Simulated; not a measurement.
# Band extrema and thermoelectric coefficients of CaO (Lime)

Aim: where do the bands of CaO (Lime) have their extrema, how heavy are electrons and holes, and what Seebeck coefficient follows?

Program: an electronic-structure code. Level of theory: DFT PBE, scalar-relativistic, plane waves, PAW; PAW set soft_1. Results are calculated unless marked as measured.

## Step 1: Starting point

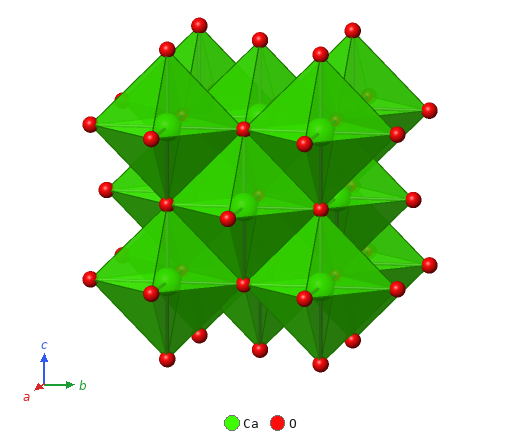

Start, viewed slightly off an axis; calcium green, oxygen red. This picture shows the conventional cell, with its axes. Some periodic images of atoms are drawn too.

As a file:

```cif
data_structure
_symmetry_space_group_name_H-M 'Fm-3m'
_symmetry_Int_Tables_number 225
_cell_length_a 4.8130
_cell_length_b 4.8130
_cell_length_c 4.8130
_cell_angle_alpha 90.000
_cell_angle_beta 90.000
_cell_angle_gamma 90.000
_cell_volume 111.49
loop_
_atom_site_label
_atom_site_type_symbol
_atom_site_symmetry_multiplicity
_atom_site_Wyckoff_symbol
_atom_site_fract_x
_atom_site_fract_y
_atom_site_fract_z
_atom_site_occupancy
Ca1 Ca 4 a 0.00000 0.00000 0.00000 1
O1 O 4 b 0.50000 0.00000 0.00000 1
```

## Step 2: A first look on a coarse mesh

A coarse mesh with broad smearing shows cheaply whether there is a gap and how far the cell is from rest. The later settings follow from it.

input.yaml

```yaml
crystal:
  lattice:
    - [0.0, 2.4065, 2.4065]
    - [2.4065, 0.0, 2.4065]
    - [2.4065, 2.4065, 0.0]
  atoms:
    - { symbol: Ca, position: [0.0, 0.0, 0.0] }
    - { symbol: O, position: [0.5, 0.5, 0.5] }
kpoints:
  mp_grid: { grid: [6, 6, 6] }
hamiltonian:
  xc: pbe
  pseudopotentials: { kind: paw, paw: { folder: soft_1 } }
scf:
  occupations: { method: gaussian, width: 0.05 }
output:
  forces: true
  stress: true
  eigenvalues: true
```

Launch:

```
> dft run input.yaml --threads 4 --pin off --max-ram 10240MiB --backend cpu --events-out ev --progress --plain --runs-dir out
```

Numbers of over 12 decimals in the logs are rounded to 6 here.

What it wrote:

```text
Engine: dft, aarch64-unknown-linux-gnu
Pseudopotentials: kind: paw
Pseudopotential: Ca, paw, valence charge 10, recommended cutoff 420 eV (normal), soft_1/Ca.paw
Pseudopotential: O, paw, valence charge 6, recommended cutoff 420 eV (normal), soft_1/O.paw
Functional definition: PBE
  parameter kappa = 0.804
  parameter beta = 0.066725
  exchange = pbe_x(kappa = kappa, mu = beta*pi^2/3)
  correlation = pbe_c(beta = beta)
Crystal: 2 atoms, lattice volume = 27.873 Å³
Basis set: ecut = 420 eV, 537 PW (Γ), exchange–correlation on 48×48×48 points (8 copies of the dense FFT grid, shifted against one another)
Bands: 12, of which v1, the nominal top of the filled ones, is band 8 counted from 1 (7 counted from 0)
Symmetry: 48 space group operations
Space group: Fm-3m (ITA 225), of the structure as read, at distance tolerance 3.0e-5 Å
k-points: 16 of 216
Non-local potential: Ca, projectors of the file, l = 0: 3, l = 1: 2, l = 2: 2
Non-local potential: O, projectors of the file, l = 0: 2, l = 1: 2, l = 2: 1
PAW form: soft (Blöchl's): semilocal exchange-correlation on the pseudo side does not see the compensation charge
PAW one-centre angular grid: Ca, 110 points (default); XC on 64 Gauss nodes
PAW one-centre angular grid: O, 110 points (default); XC on 64 Gauss nodes
Initial density: superposition of atomic densities (chi_scale 0.1, normalization cell, long waves kept (reshape's long-wave potential 0.00 eV rms))
Initial wavefunctions: pseudopotential atomic-orbital guess
Functional: x = pbe(κ = 0.804, μ = 0.219515), c = pbe(β = 0.066725)
SCF iter   1: F=—  HF=-2388.327950 eV  |F-HF|=—  |Δ(HF+E_count)|=         —  Δρ=1.02e-1  dr2=2.67e0  ethr=3.10e-3  ⟨swp⟩=6.8  Hψ=1316  notcnv=0
preconditioner: auto → none  [insulator: Δε(μ)=1.980 eV  Ē_g=17.582 eV  σ=0.050 eV  W_gap=1.00  n_scr=8 (ndim 8)  ℏωp=26.3 eV  f_vac=0.000  D(μ)=0.00/eV (n_scr^D=0)  ε∞_Penn≈3.2]
SCF iter   2: F=—  HF=-2387.692201 eV  |F-HF|=—  |Δ(HF+E_count)|=   6.36e-1  Δρ=2.15e-2  dr2=1.27e-1  ethr=3.10e-3  ⟨swp⟩=2.6  Hψ=527  notcnv=0
SCF iter   3: F=—  HF=-2387.710489 eV  |F-HF|=—  |Δ(HF+E_count)|=   1.83e-2  Δρ=1.04e-2  dr2=2.64e-2  ethr=7.94e-4  ⟨swp⟩=2.1  Hψ=247  notcnv=0
SCF iter   4: F=—  HF=-2387.727141 eV  |F-HF|=—  |Δ(HF+E_count)|=   1.67e-2  Δρ=7.67e-4  dr2=1.48e-4  ethr=1.65e-4  ⟨swp⟩=2.0  Hψ=304  notcnv=0
SCF iter   5: F=—  HF=-2387.727252 eV  |F-HF|=—  |Δ(HF+E_count)|=   1.11e-4  Δρ=1.83e-4  dr2=4.49e-6  ethr=9.28e-7  ⟨swp⟩=2.1  Hψ=320  notcnv=0
SCF iter   6: F=—  HF=-2387.727275 eV  |F-HF|=—  |Δ(HF+E_count)|=   2.30e-5  Δρ=2.67e-5  dr2=1.25e-7  ethr=2.80e-8  ⟨swp⟩=2.6  Hψ=305  notcnv=0
SCF iter   7: F=-2387.727275 eV  HF=-2387.727275 eV  |F-HF|=3.09e-10  |Δ(HF+E_count)|=   2.27e-8  Δρ=9.57e-7  dr2=1.39e-10  ethr=6.25e-10  ⟨swp⟩=5.0  Hψ=871  notcnv=0
SCF 1 converged in 7 iterations: F = -2387.727275 eV  dr2 = 1.39e-10
  greatest PAW one-centre occupation: 0.995 electrons in one spin orbital (limit 2), on the Ca atom at site 0 (counted from 0), in its partial waves of l = 0
SCF converged after 7 iterations
Free energy (F): -2387.727275 eV
Harris-Foulkes:  -2387.727275 eV  (|F-HF|=3.09e-10)
Internal energy: -2387.727275 eV  (E = F + TS)
E sigma→0 (E₀):  -2387.727275 eV
Fermi energy:    9.484790 eV
--- Per-component energies (eV) ---
  E_band       = -101.636305
  E_kinetic    = 425.387063
  E_local      = -894.085970  (includes V_loc(G=0)·N_el)
  E_nonlocal   = 142.436878
  E_hartree    = 296.383697
  E_xc         = -201.732741
  E_vxc        = -253.103015  (∫ρ·V_xc dr)
  E_paw        = -1027.737071  (= ΣΔE_a)
  E_vpaw       = -115.039324  (= ΣTr[D̂ρ^β])
  E_aug_tail   = 0.000767  (compensation charges beyond the density's cutoff)
  E_ewald      = -1128.379897
  E_smearing   = -0.000000  (= −TS)
  E_closure    = 0.000000  (closes the sum)
  Σ components = -2387.727275   (vs F -2387.727275, Δ=0.00e0)
--- Forces (eV/Å), atoms counted from 1 ---
  atom   1  Ca    -0.00000000     0.00000000    -0.00000000
  atom   2  O      0.00000000     0.00000000     0.00000000
  max |Σ_I F_I| component: 2.16e-29 eV/Å
--- Stress (GPa, compression-positive) ---
        1.191039      -0.000000       0.000000
        0.000000       1.191039       0.000000
        0.000000       0.000000       1.191039
  P = ⅓ Tr σ = 1.1910 GPa (11.910 kbar)
--- Band table (eV; the first three rows and the last of 16) ---
  k-point 0: bands = [... 4 lower, -7.8508, 7.6572, 7.6572, 7.6572, 12.3540, 13.8839, 13.8839, 13.8839]
  k-point 1: bands = [... 4 lower, -7.4978, 6.8053, 7.3126, 7.3126, 13.4576, 13.8597, 14.3369, 14.3369]
  k-point 2: bands = [... 4 lower, -6.9290, 5.5580, 6.7271, 6.7271, 14.1849, 15.3755, 15.3771, 15.3771]
  k-point 15: bands = [... 4 lower, -7.3317, 6.4463, 6.5941, 6.8507, 12.6853, 15.3096, 15.9682, 17.1658]
```

Elapsed: 0.23 s, on 4 threads of Arm Neoverse V2, shared host; peak memory 0.25 GiB; 0.56 s of CPU time.

A gap read on the k-mesh alone can miss the band edges.

Numbers from this step:

- free energy: -2387.7273 eV
- pressure: 1.191 GPa
- energy per atom: -1193.8636 eV
- volume per atom: 13.94 Å³/atom
- VBM k: 0, 0, 0
- CBM k: 0, -0.5, -0.5
- gap on the ground-state mesh: 3.655 eV
- direct gap on the ground-state mesh: 4.030 eV

The cell starts compressed (1.2 GPa), and the mesh shows a gap of 3.66 eV.

## Step 3: The cell as tabulated

The cell keeps its given size, so that the results do not carry the functional's error in volume. Symmetry or small forces leave the ions in place.

input.yaml, the sections that differ from step 2:

```yaml
kpoints:
  mp_grid: { grid: [8, 8, 8] }
scf:
  occupations: { method: gaussian, width: 0.02 }
output:
  forces: true
  stress: true
  eigenvalues: true
  populations: true
  write_density: true
  write_potential: true
  elf: true
  volumetric_format: npy
# crystal, hamiltonian: as in step 2
```

What it wrote:

```text
[...]
Crystal: 2 atoms, lattice volume = 27.873 Å³
Basis set: ecut = 420 eV, 537 PW (Γ), exchange–correlation on 48×48×48 points (8 copies of the dense FFT grid, shifted against one another)
Bands: 12, of which v1, the nominal top of the filled ones, is band 8 counted from 1 (7 counted from 0)
Symmetry: 48 space group operations
[...]
k-points: 29 of 512
[...]
SCF iter   1: F=—  HF=-2388.328914 eV  |F-HF|=—  |Δ(HF+E_count)|=         —  Δρ=1.02e-1  dr2=2.67e0  ethr=3.10e-3  ⟨swp⟩=7.3  Hψ=2428  notcnv=0
[...]
SCF iter   7: F=-2387.727508 eV  HF=-2387.727508 eV  |F-HF|=3.39e-10  |Δ(HF+E_count)|=   2.20e-8  Δρ=9.63e-7  dr2=1.36e-10  ethr=6.25e-10  ⟨swp⟩=7.8  Hψ=2156  notcnv=0
SCF 1 converged in 7 iterations: F = -2387.727508 eV  dr2 = 1.36e-10
[...]
SCF converged after 7 iterations
Free energy (F): -2387.727508 eV
[...]
Internal energy: -2387.727508 eV  (E = F + TS)
E sigma→0 (E₀):  -2387.727508 eV
Fermi energy:    9.484631 eV
[...]
--- Stress (GPa, compression-positive) ---
        1.191289      -0.000000      -0.000000
       -0.000000       1.191289      -0.000000
        0.000000       0.000000       1.191289
  P = ⅓ Tr σ = 1.1913 GPa (11.913 kbar)
--- Band table (eV; the first three rows and the last of 29) ---
  k-point 0: bands = [... 4 lower, -7.8510, 7.6569, 7.6569, 7.6569, 12.3538, 13.8839, 13.8839, 13.8839]
  k-point 1: bands = [... 4 lower, -7.6361, 7.1266, 7.4498, 7.4498, 13.0353, 13.8428, 14.1451, 14.1451]
  k-point 2: bands = [... 4 lower, -7.1976, 6.1348, 7.0053, 7.0053, 13.9068, 14.4910, 14.8304, 14.8304]
  k-point 28: bands = [... 4 lower, -7.2393, 6.3845, 6.6007, 6.6007, 13.9658, 13.9658, 16.0172, 17.1673]
--- Löwdin populations: 2 sites ---
  site symbol       q [e]
     0     Ca      8.3545
     1      O      7.3333
  spilling = 0.019515 (of n_electrons = 16.000000)
```

Wall time 0.35 s (4 threads); peak memory 0.27 GiB; 0.94 s of CPU time.

Numbers from this step:

* free energy: -2387.7275 eV
* energy per atom: -1193.8638 eV

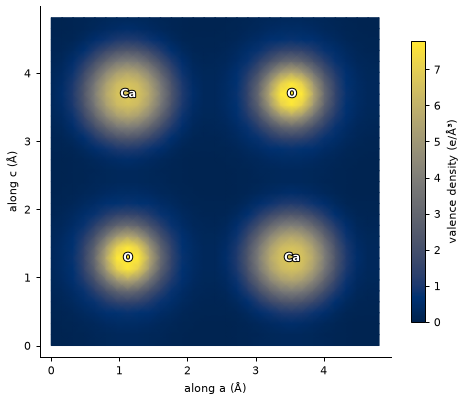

Valence density in the ac plane of the conventional cell at fractional y = 0.000, with atoms of Ca and O within 0.2 Å of it. It is the smooth field of the valence electrons, not physical close to the nuclei. The map starts off the cell's origin, so that atoms lie inside it.

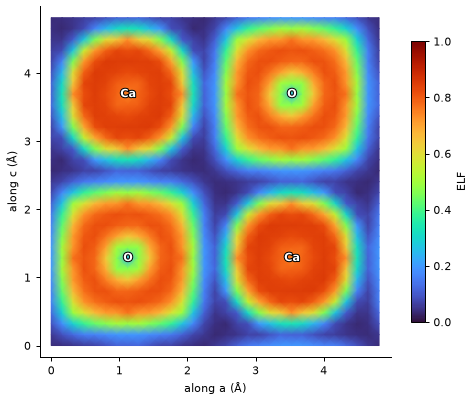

ELF in the ac plane of the conventional cell at fractional y = 0.000, with atoms of Ca and O within 0.2 Å of it. It is the smooth field of the valence electrons, not physical close to the nuclei. The map starts off the cell's origin, so that atoms lie inside it.

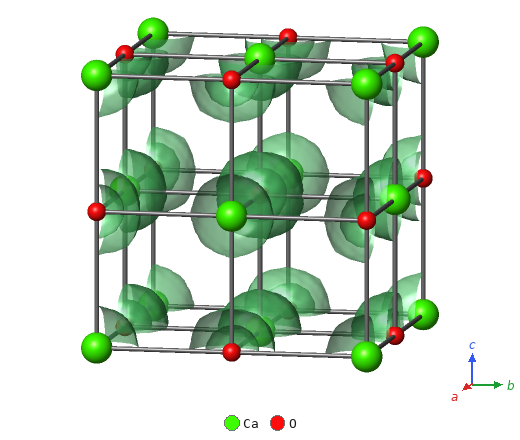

Surface of ELF = 0.78.

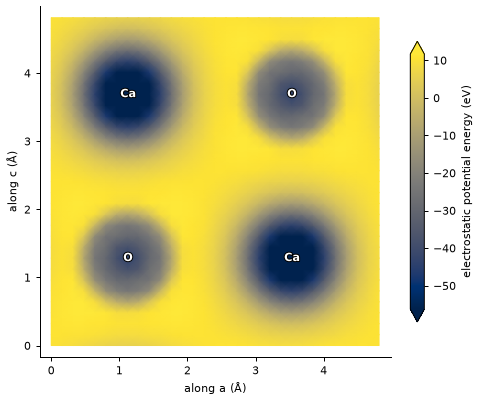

Electrostatic potential energy in the ac plane of the conventional cell at fractional y = 0.000, with atoms of Ca and O within 0.2 Å of it. With pseudopotentials it is smooth inside the atoms' cores, unlike the true potential. The map starts off the cell's origin, so that atoms lie inside it.

The run ends at a pressure of 1.19 GPa.

## Step 4: Bands over the whole zone

Transport needs the bands over the whole zone. They are solved at fixed density on 18×18×18 points, with empty bands.

input.yaml, the sections that differ from step 3:

```yaml
kpoints:
  mp_grid: { grid: [8, 8, 8] }
  band_path:
    path:
      - [[0.0, 0.0, 0.0], [0.5, 0.0, 0.5], [0.625, 0.25, 0.625]]
      - [[0.375, 0.375, 0.75], [0.0, 0.0, 0.0], [0.5, 0.5, 0.5], [0.5, 0.25, 0.75], [0.5, 0.0, 0.5]]
    npoints: 8
scf:
  occupations: { method: gaussian, width: 0.01 }
  n_extra_bands: 8
output:
  eigenvalues: true
  boltztrap: { nscf_kmesh: [18, 18, 18] }
checkpoint:
  read: start.run
  write: ck
  compress: false
  write_wavefunctions: false
  write_every: 100000
# crystal, hamiltonian: as in step 3
```

What it wrote:

```text
Warning: checkpoint.read: basis.xc_grid differs: saved 2, current 1 (points along each axis for each point of the dense box; where the key is left out runs that use forces, runs that use the stress, dielectric runs by a finite field, finite-displacement phonons, runs of phonons.displacement_patterns under a GGA or a meta-GGA, phonons by method: dfpt, dielectric runs by the response, runs on support functions, runs on [...]
[...]
Crystal: 2 atoms, lattice volume = 27.873 Å³
Basis set: ecut = 420 eV, 537 PW (Γ)
Bands: 16, of which v1, the nominal top of the filled ones, is band 8 counted from 1 (7 counted from 0)
Symmetry: 48 space group operations
[...]
k-points: 29 of 512
[...]
iter 1 solved again at ethr=6.20e-7 eV; its pass at ethr=3.10e-3 eV (dr2=9.92e-5 eV) is discarded
SCF iter   1: F=—  HF=-2387.727512 eV  |F-HF|=—  |Δ(HF+E_count)|=         —  Δρ=1.77e-6  dr2=2.14e-10  ethr=6.20e-7  ⟨swp⟩=2.9  Hψ=4162  notcnv=0
eigensolver tolerance schedule: the retry pair's looser diagonalisation over-reported the residual by 462993.58 of it (diagonalisation noise at an unbounded share of the residual, at the tolerance the schedule requests for it); recorded, not acted on — ethr = c·dr2/N_el stays at c = 1.0e-1
[...]
SCF iter   6: F=-2387.727512 eV  HF=-2387.727512 eV  |F-HF|=4.55e-13  |Δ(HF+E_count)|=  4.55e-13  Δρ=1.25e-8  dr2=2.37e-14  ethr=1.00e-12  ⟨swp⟩=1.0  Hψ=1044  notcnv=0
SCF 1 converged in 6 iterations: F = -2387.727512 eV  dr2 = 2.37e-14
[...]
NSCF: frozen V_eff on 50 k-points
[...]
SCF converged after 6 iterations
Free energy (F): -2387.727512 eV
[...]
Internal energy: -2387.727512 eV  (E = F + TS)
E sigma→0 (E₀):  -2387.727512 eV
Fermi energy:    9.484670 eV
[...]
--- Band table (eV; the first three rows and the last of 29) ---
  k-point 0: bands = [... 4 lower, -7.8510, 7.6570, 7.6570, 7.6570, 12.3539, 13.8840, 13.8840, 13.8840, ... 4 higher]
  k-point 1: bands = [... 4 lower, -7.6361, 7.1266, 7.4498, 7.4498, 13.0354, 13.8428, 14.1452, 14.1452, ... 4 higher]
  k-point 2: bands = [... 4 lower, -7.1976, 6.1348, 7.0053, 7.0053, 13.9069, 14.4910, 14.8304, 14.8304, ... 4 higher]
  k-point 28: bands = [... 4 lower, -7.2393, 6.3845, 6.6008, 6.6008, 13.9659, 13.9659, 16.0171, 17.1673, ... 4 higher]
```

The job ended after 0.9 s (4 threads; peak memory 0.27 GiB; 2.8 s of CPU time).

Electronic bands along the path, in eV, zero at the Fermi level of the run; v1 is the highest filled band, c1 the lowest empty one:

```
    point     v3     v2     v1    c1    c2    c3    c4
        Γ  -1.83  -1.83  -1.83  2.87  4.40  4.40  4.40
        X  -3.13  -2.20  -2.20  1.83  6.19  7.04  7.68
        U  -3.16  -3.04  -2.60  3.31  6.15  6.71  7.20
jump to K  -3.16  -3.04  -2.60  3.31  6.15  6.71  7.20
        Γ  -1.83  -1.83  -1.83  2.87  4.40  4.40  4.40
        L  -4.45  -3.01  -3.01  5.21  6.51  6.51  6.65
        W  -3.10  -2.88  -2.88  4.48  4.48  6.53  7.68
        X  -3.13  -2.20  -2.20  1.83  6.19  7.04  7.68
```

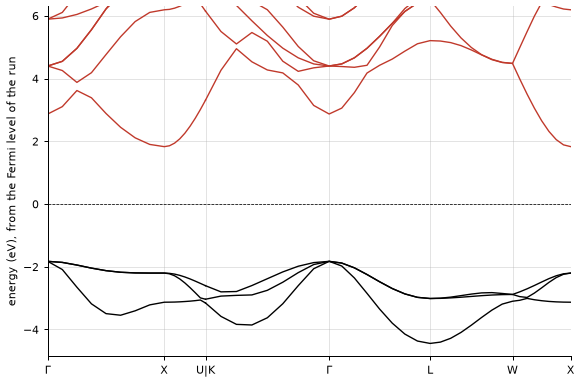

Electronic bands along the path; lines of filled and empty bands in two colours.

The path shows an indirect gap of 3.66 eV (valence top at Γ, conduction bottom at X). The least direct gap is 4.03 eV.

## Step 5: Curvature at the band edges

The curvature is taken from levels at small steps around each extremum, in 13 directions and at two step lengths.

input.yaml, the sections that differ from step 4:

```yaml
kpoints:
  mp_grid: { grid: [8, 8, 8] }
output:
  eigenvalues: true
  eigenstates:
    kpoints:
      - [0.0, -0.5, -0.5]
      - [0.0, -0.496935949, -0.496935949]
      - [0.003064051, -0.5, -0.496935949]
      - [0.003064051, -0.496935949, -0.5]
      - [0.002166611, -0.497833389, -0.495666778]
      - [-0.002166611, -0.497833389, -0.5]
      - [0.002166611, -0.495666778, -0.497833389]
      - [-0.002166611, -0.5, -0.497833389]
      [... 151 more points cut here ...]
# crystal, hamiltonian, scf, checkpoint: as in step 4
```

What it wrote:

```text
[...]
Crystal: 2 atoms, lattice volume = 27.873 Å³
Basis set: ecut = 420 eV, 537 PW (Γ)
Bands: 16, of which v1, the nominal top of the filled ones, is band 8 counted from 1 (7 counted from 0)
Symmetry: 48 space group operations
[...]
k-points: 29 of 512
[...]
SCF iter   6: F=-2387.727512 eV  HF=-2387.727512 eV  |F-HF|=4.55e-13  |Δ(HF+E_count)|=  4.55e-13  Δρ=1.25e-8  dr2=2.37e-14  ethr=1.00e-12  ⟨swp⟩=1.0  Hψ=1044  notcnv=0
SCF 1 converged in 6 iterations: F = -2387.727512 eV  dr2 = 2.37e-14
[...]
SCF converged after 6 iterations
Free energy (F): -2387.727512 eV
[...]
Internal energy: -2387.727512 eV  (E = F + TS)
E sigma→0 (E₀):  -2387.727512 eV
Fermi energy:    9.484670 eV
[...]
--- Band table (eV; the first three rows and the last of 29) ---
  k-point 0: bands = [... 4 lower, -7.8510, 7.6570, 7.6570, 7.6570, 12.3539, 13.8840, 13.8840, 13.8840, ... 4 higher]
  k-point 1: bands = [... 4 lower, -7.6361, 7.1266, 7.4498, 7.4498, 13.0354, 13.8428, 14.1452, 14.1452, ... 4 higher]
  k-point 2: bands = [... 4 lower, -7.1976, 6.1348, 7.0053, 7.0053, 13.9069, 14.4910, 14.8304, 14.8304, ... 4 higher]
  k-point 28: bands = [... 4 lower, -7.2393, 6.3845, 6.6008, 6.6008, 13.9659, 13.9659, 16.0171, 17.1673, ... 4 higher]
```

Wall time 0.73 s (4 threads); peak memory 0.26 GiB; 2.4 s of CPU time.

This step gave:

| Property | Result |
| --- | --- |
| gap | 3.655 eV |
| least direct gap at the extrema | 4.030 eV |

Principal masses from central differences at 0.008 and 0.03 1/Å; none where several bands meet, where no mass tensor could be fitted or where the gap at the point is too small for a parabola. Band extrema:

| band | point | k1 | k2 | k3 | valleys in the zone | degeneracy | E - E_VBM (eV) | direct gap there (eV) | m1 (m_e) | m2 (m_e) | m3 (m_e) | DOS mass of one valley (m_e) | conductivity mass (m_e) | non-parabolicity (1/eV) |
| --- | --- | --- | --- | --- | --- | --- | --- | --- | --- | --- | --- | --- | --- | --- |
| conduction | X | 0 | -0.5 | -0.5 | 3 | 1 | 3.655 | 4.03 | 0.439 | 0.439 | 1.42 | 0.649 | 0.57 | - |
| valence | Γ | 0 | 0 | 0 | 1 | 3 | 0 | 4.697 | - | - | - | - | - | - |
| valence | X | 0 | -0.5 | -0.5 | 3 | 2 | -0.3747 | 4.03 | - | - | - | - | - | - |

Cartesian directions of the cell. Directional masses, by row:

| band | point | branch from the edge | offset from the edge (eV) | m along 100 (m_e) | m along 010 (m_e) | m along 001 (m_e) | m along 110 (m_e) | m along 101 (m_e) | m along 011 (m_e) | m along 111 (m_e) |
| --- | --- | --- | --- | --- | --- | --- | --- | --- | --- | --- |
| conduction | X | 1 | 0 | 1.42 | 0.439 | 0.439 | 0.671 | 0.671 | 0.439 | 0.57 |
| valence | Γ | 1 | 0 | 2.86 | 2.86 | 2.86 | 2.85 | 2.85 | 2.85 | 1.34 |
| valence | Γ | 2 | 0 | 2.86 | 2.86 | 2.86 | 1.06 | 1.06 | 1.06 | 1.34 |
| valence | Γ | 3 | 0 | 0.352 | 0.352 | 0.352 | 0.445 | 0.445 | 0.445 | 0.488 |
| valence | X | 1 | 0 | - | 1.11 | 1.11 | 2.21 | 2.21 | 1.52 | 2.26 |
| valence | X | 2 | 0 | - | 0.654 | 0.654 | 1.29 | 1.29 | 0.571 | 0.848 |

Band alignment, in eV, zero at the valence-band maximum:

```
              energy (eV)
conduction X         3.65
   valence Γ         0.00
   valence Γ         0.00
   valence Γ         0.00
   valence X        -0.38
   valence X        -0.38
```

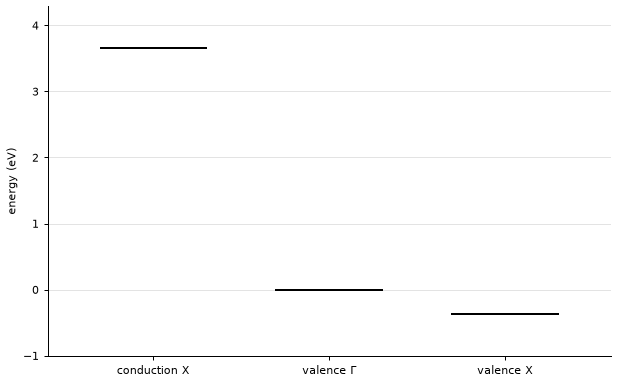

Band alignment.

The refined gap is 3.655 eV, within a few meV of the value on the ground-state mesh. The valence top is threefold here, which spin–orbit coupling would split.

(Continued in part 2 of 2.)

[Launcher and loader lines and one remark on files are left out of these logs.]

[Logs are printed without paths, hosts, clocks, repeated set-up lines and the standing remarks that a program may print on its own settings, such as how far it seeks lower states.]

[Hosts, paths, dates, database ids (printed as entryN), source tags and the programs' standing remarks are cut or masked in the printed files.]
